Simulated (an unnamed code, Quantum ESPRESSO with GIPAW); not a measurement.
# K2ZrF6: from the crystal structure to its NMR spectrum, part 2 of 2

The task is to compute NMR shifts of K2ZrF6 site by site and to simulate its spectra.

Quantum ESPRESSO with GIPAW; PBEsol.

So far. Step 3 (GIPAW: job nmr): In this run the largest span is that of F(3) (site symmetry 1), with principal values -57.8, 75.6 and 266.4 ppm. On F(2) the most shielded direction lies along its short bond to Zr. On F(3) the most shielded direction lies along its short bond to Zr.

**4. Electric field gradients**

Level of this step: DFT, PBEsol, plane-wave PAW, default files, scalar-relativistic, field gradients (unnamed code).

91Zr and 39K have a quadrupole moment, which couples to the field gradient and broadens the lines. The gradient is a property of the ground-state density and needs no response; it is taken from a second code that counts the whole PAW charge. C_Q = eQV_zz/h, with Q = -0.176 barn for 91Zr, 0.0603 barn for 39K.

This step: DFT, PBEsol, plane-wave PAW, default files (PAW set soft_2), scalar-relativistic, field gradients (unnamed code), on the same atoms.

input.yaml

```yaml
crystal:
  lattice:
    - [3.28323, -5.7222, 0.0]
    - [3.28323, 5.7222, 0.0]
    - [-0.0686729946, 0.0, 6.9416803225]
  atoms:
    - { symbol: Zr, position: [0.04728116, 0.95271884, 0.25] }
    - { symbol: Zr, position: [0.95271884, 0.04728116, 0.75] }
    - { symbol: K, position: [0.3618415464, 0.6763630677, 0.0028662832] }
    - { symbol: K, position: [0.3236369323, 0.6381584536, 0.4971337168] }
    - { symbol: K, position: [0.6381584536, 0.3236369323, 0.9971337168] }
    - { symbol: K, position: [0.6763630677, 0.3618415464, 0.5028662832] }
    - { symbol: F, position: [0.0651974258, 0.8671187644, 0.5450936997] }
    - { symbol: F, position: [0.1328812356, 0.9348025742, 0.9549063003] }
    - { symbol: F, position: [0.9348025742, 0.1328812356, 0.4549063003] }
    - { symbol: F, position: [0.8671187644, 0.0651974258, 0.0450936997] }
    - { symbol: F, position: [0.3829585916, 0.9970331236, 0.2750498563] }
    - { symbol: F, position: [0.0029668764, 0.6170414084, 0.2249501437] }
    - { symbol: F, position: [0.6170414084, 0.0029668764, 0.7249501437] }
    - { symbol: F, position: [0.9970331236, 0.3829585916, 0.7750498563] }
    - { symbol: F, position: [0.2764717094, 0.3047260184, 0.2188404462] }
    - { symbol: F, position: [0.6952739816, 0.7235282906, 0.2811595538] }
    - { symbol: F, position: [0.7235282906, 0.6952739816, 0.7811595538] }
    - { symbol: F, position: [0.3047260184, 0.2764717094, 0.7188404462] }
kpoints:
  mp_grid: { grid: [3, 3, 3] }
scf:
  occupations: { method: fixed }
hamiltonian:
  xc: pbesol
  pseudopotentials: { kind: paw, frozen_core: stored }
output:
  forces: false
  stress: false
  efg: { quadrupole_moments_barn: { Zr: -0.176, K: 0.0603 } }
```

On the command line:

```console
> dft run input.yaml --threads 4 --pin off --max-ram 16384MiB --backend cpu --events-out ev --progress --plain --runs-dir out
```

The log of the run:

```text
[... set-up, SCF cycles and energies left out ...]
--- PAW observables at the nuclei: V_zz in 10²¹ V/m², potentials from the cell's mean, atoms counted from 1 ---
  atom   1  Zr V_zz =    +9.629232   η = 0.9630   by run symmetry: allowed   C_q = -40.9787 MHz
  atom   2  Zr V_zz =    +9.629232   η = 0.9630   by run symmetry: allowed   C_q = -40.9787 MHz
  atom   3  K  V_zz =    -1.001365   η = 0.0758   by run symmetry: allowed   C_q = -1.4600 MHz
  atom   4  K  V_zz =    -1.001365   η = 0.0758   by run symmetry: allowed   C_q = -1.4600 MHz
  atom   5  K  V_zz =    -1.001365   η = 0.0758   by run symmetry: allowed   C_q = -1.4600 MHz
  atom   6  K  V_zz =    -1.001365   η = 0.0758   by run symmetry: allowed   C_q = -1.4600 MHz
  atom   7  F  V_zz =    +5.550382   η = 0.7898   by run symmetry: allowed
  atom   8  F  V_zz =    +5.550382   η = 0.7898   by run symmetry: allowed
  atom   9  F  V_zz =    +5.550382   η = 0.7898   by run symmetry: allowed
  atom  10  F  V_zz =    +5.550382   η = 0.7898   by run symmetry: allowed
  atom  11  F  V_zz =    +5.153796   η = 0.4834   by run symmetry: allowed
  atom  12  F  V_zz =    +5.153796   η = 0.4834   by run symmetry: allowed
  atom  13  F  V_zz =    +5.153796   η = 0.4834   by run symmetry: allowed
  atom  14  F  V_zz =    +5.153796   η = 0.4834   by run symmetry: allowed
  atom  15  F  V_zz =    +4.657137   η = 0.8243   by run symmetry: allowed
  atom  16  F  V_zz =    +4.657137   η = 0.8243   by run symmetry: allowed
  atom  17  F  V_zz =    +4.657137   η = 0.8243   by run symmetry: allowed
  atom  18  F  V_zz =    +4.657137   η = 0.8243   by run symmetry: allowed
[the lines on potentials at the nuclei are left out]
```

Elapsed: 4.2 s, on 4 threads of Arm Neoverse V1, shared host; peak memory 0.83 GiB.

Among nuclei of half-integer spin the second-order effect is largest for 91Zr on Zr (spin 5/2, C_Q -40.98 MHz): at 9.4 T it moves the centre of gravity of the MAS line by -9448 ppm from δ_iso, and by a quarter of that at twice the field, by δ_Q = −(3/40)(C_Q/ν0)²(1 + η²/3)[I(I+1) − 3/4]/[I²(2I−1)²] × 10⁶ ppm with ν0 = 37.4 MHz. A line so broad is out of reach of MAS and is recorded static.

**5. From shieldings to shifts**

Spectra are read against a reference compound, and shifts rise as shieldings fall. A slope other than one corrects for the functional's tendency to overstate or understate differences of shielding.

Reference lines, from the same functional and files: 19F: δ = (90.6 − σ) / 1.258, zero at CFCl3, fitted to 14 measured values, from BaF2, BaLiF3, CdF2, InF3, K3YF6, KF, LiF, MgF2 and NaF and others, with a scatter of 7.1 ppm r.m.s. (CaF2, LaF3 and ScF3 fall off this line, as semilocal functionals put their cations' empty d or f shells too low, and are left out), on σ without the shape term. Kinds of site that fitted badly were split off after the misses were seen, so the scatter is that of the points kept.

Covalently bonded atoms count as neighbours within 1.18 times the sum of their radii. Otherwise a cation's neighbours lie within 1.2 times its shortest bond (1.3 for large cations, each anion's radius taken off where they differ), and an anion's are the cations that count it.

| site | atom no. | atoms in cell | surroundings | bonds (Å) | δ_iso (ppm) | C_Q (MHz) | η_Q |
| --- | --- | --- | --- | --- | --- | --- | --- |
| Zr | 1 | 2 | ZrF8 | 2.05 to 2.21 | - | -41.0 | 0.96 |
| K | 3 | 4 | KF10 | 2.69 to 3.15 | - | -1.46 | 0.08 |
| F(1) | 7 | 4 | bound to Zr2K2 | 2.15 to 3.02 | -38.6 | - | - |
| F(2) | 11 | 4 | bound to ZrK4 | 2.09 to 2.78 | -25.4 | - | - |
| F(3) | 15 | 4 | bound to ZrK4 | 2.05 to 3.15 | -3.3 | - | - |

By surroundings the F shifts are 4-coordinate: -38.6; 5-coordinate: -25.4 to -3.3 ppm.

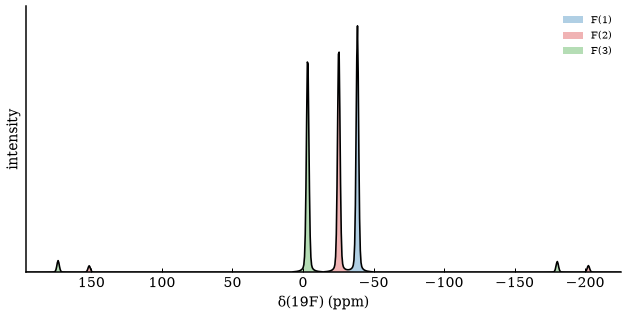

Simulated spectrum: 19F MAS at 100 kHz, 14.1 T (565.1 MHz), lines broadened by 2 ppm; rigid lattice, with dipolar and J couplings left out. Lines over 1.5 % of the strongest (ppm: area): 173.6: 0.05, 151.6: 0.03, -3.3: 0.91, -25.4: 0.95, -38.6: 1.00, -180.3: 0.04, -202.3: 0.03. Spinning sidebands lie 177.0 ppm apart.

At this broadening the 3 isotropic lines are resolved; in a real sample the residual dipolar coupling among these abundant spins may hide that.

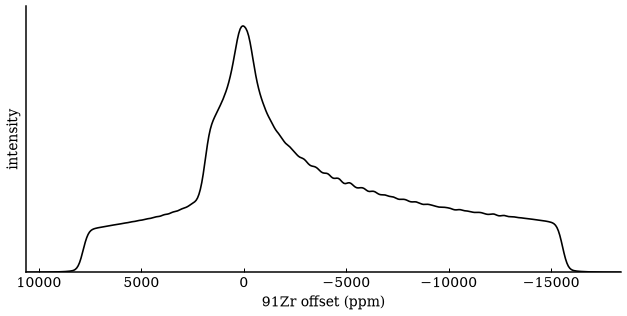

Simulated spectrum: 91Zr static powder, 16.4 T (65.2 MHz), central transition to second order, lines broadened by 469 ppm; the axis counts ppm from the isotropic position of Zr, as −Δσ; rigid lattice, with dipolar and J couplings and satellite transitions left out. Most prominent maxima (ppm: height): 41: 1.00.

**6. Outcome**

```
19F shift                         : -3.3, -25.4, -38.6 ppm
91Zr shielding without shape term : 1887 ppm
91Zr size of C_Q                  : 40.98 MHz
39K shielding without shape term  : 1200.9 ppm
39K size of C_Q                   : 1.46 MHz
```

In words: 19F has 3 sites, in the ratio 1:1:1: F(3) (bound to ZrK4) at a shift of -3.3, F(2) (bound to ZrK4) at a shift of -25.4 and F(1) (bound to Zr2K2) at a shift of -38.6 ppm. No sound run at another cutoff or mesh is at hand, so convergence rests on the f-sum rule and on experience with these files. The scalar-relativistic files are used with non-relativistic response operators, which weighs most on the heavy atoms' own shieldings. This build of gipaw.x prints that it is not audited and that its numbers are no references by themselves. It also reports spline_ps as false although the input sets it; why was not traced. The field gradients use PAW files made for PBE. Without spin-orbit coupling, gradients at and beside the heavy atoms are unsure.

[Banner, clock, file and message-heading lines were taken out of the pw.x and gipaw.x logs.]

[Logs are printed without paths, hosts, clocks, repeated set-up lines and the standing remarks that a program may print on its own settings, such as how far it seeks lower states.]

[Hosts, paths, dates, database ids (printed as entryN), source tags and the programs' standing remarks are cut or masked in the printed files.]

[Where no reference line passes its bar on scatter, no shift is given, so a measured shift of this compound may stand uncompared.]

[This study's Quantum ESPRESSO runs used a patched development version (8.0dev).]
